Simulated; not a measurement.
# SiO2: a point defect seen from the nuclei (Sb on an O site)

Program: an electronic-structure code. Level of theory: DFT, PBE, plane-wave PAW, default files, scalar-relativistic, as far as a step names no other. These are calculated values, not measurements.

## (1) The starting structure

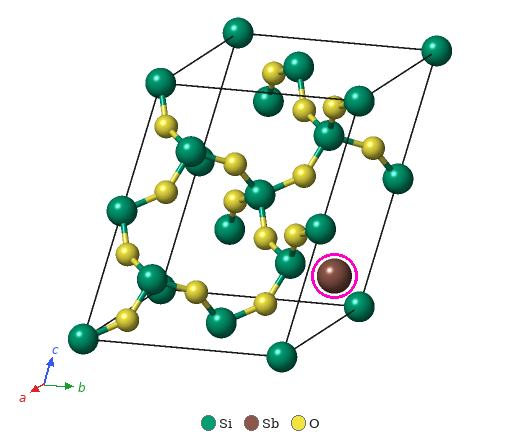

Start, viewed slightly off an axis; silicon teal, antimony brown, oxygen yellow. Atoms on the faces are drawn again on the opposite ones. Atom 9 is ringed.

Coordinates:

```
CELL_PARAMETERS angstrom
0.00000 0.00000 7.31134
4.95458 -4.95458 0.00000
4.95458 4.95458 -7.31134
ATOMIC_POSITIONS crystal
Si 0.00000 0.00000 0.00000
Si 0.00000 0.00000 0.50000
Si 0.50000 0.50000 0.00000
Si 0.50000 0.50000 0.50000
Si 0.50000 0.75000 0.25000
Si 0.50000 0.75000 0.75000
Si 0.00000 0.25000 0.25000
Si 0.00000 0.25000 0.75000
Sb 0.29839 0.92339 0.17339
O 0.29839 0.92339 0.67339
O 0.79839 0.42339 0.17339
O 0.79839 0.42339 0.67339
O 0.79839 0.82661 0.42339
O 0.79839 0.82661 0.92339
O 0.29839 0.32661 0.42339
O 0.29839 0.32661 0.92339
O 0.45161 0.67339 0.07661
O 0.45161 0.67339 0.57661
O 0.95161 0.17339 0.07661
O 0.95161 0.17339 0.57661
O 0.45161 0.57661 0.32661
O 0.45161 0.57661 0.82661
O 0.95161 0.07661 0.32661
O 0.95161 0.07661 0.82661
```

Atom 9 is the impurity.

## (2) Gradients at the starting positions

input.yaml reads:

```yaml
crystal:
  lattice:
    - [0.0, 0.0, 7.3113424844]
    - [4.9545809254, -4.9545809254, 0.0]
    - [4.9545809254, 4.9545809254, -7.3113424844]
  atoms:
    - { symbol: Si, position: [0.0, 0.0, 0.0] }
    - { symbol: Si, position: [0.0, 0.0, 0.5] }
    - { symbol: Si, position: [0.5, 0.5, 0.0] }
    - { symbol: Si, position: [0.5, 0.5, 0.5] }
    - { symbol: Si, position: [0.5, 0.75, 0.25] }
    - { symbol: Si, position: [0.5, 0.75, 0.75] }
    - { symbol: Si, position: [0.0, 0.25, 0.25] }
    - { symbol: Si, position: [0.0, 0.25, 0.75] }
    - { symbol: Sb, position: [0.298393065, 0.923393065, 0.173393065] }
    - { symbol: O, position: [0.298393065, 0.923393065, 0.673393065] }
    - { symbol: O, position: [0.798393065, 0.423393065, 0.173393065] }
    - { symbol: O, position: [0.798393065, 0.423393065, 0.673393065] }
    - { symbol: O, position: [0.798393065, 0.826606935, 0.423393065] }
    - { symbol: O, position: [0.798393065, 0.826606935, 0.923393065] }
    - { symbol: O, position: [0.298393065, 0.326606935, 0.423393065] }
    - { symbol: O, position: [0.298393065, 0.326606935, 0.923393065] }
    - { symbol: O, position: [0.451606935, 0.673393065, 0.076606935] }
    - { symbol: O, position: [0.451606935, 0.673393065, 0.576606935] }
    - { symbol: O, position: [0.951606935, 0.173393065, 0.076606935] }
    - { symbol: O, position: [0.951606935, 0.173393065, 0.576606935] }
    - { symbol: O, position: [0.451606935, 0.576606935, 0.326606935] }
    - { symbol: O, position: [0.451606935, 0.576606935, 0.826606935] }
    - { symbol: O, position: [0.951606935, 0.076606935, 0.326606935] }
    - { symbol: O, position: [0.951606935, 0.076606935, 0.826606935] }
total_charge: -1
kpoints:
  mp_grid: { grid: [4, 4, 4] }
scf:
  occupations: { method: fermi_dirac, width: 0.01 }
hamiltonian:
  xc: pbe
  pseudopotentials: { kind: paw }
output:
  forces: true
  stress: true
  populations: true
  efg:
    quadrupole_moments_barn: { Sb: -0.543, O: -0.02558 }
    contact_densities: true
```

Launch:

```console
> dft run input.yaml --threads 1 --pin off --max-ram 3072MiB --backend cpu --events-out ev --progress --plain --runs-dir out
```

Q: Estimate wall time and peak memory on 1 thread of Arm Neoverse V1, shared host.

About 2.3 min, with a peak of 0.9 GiB.
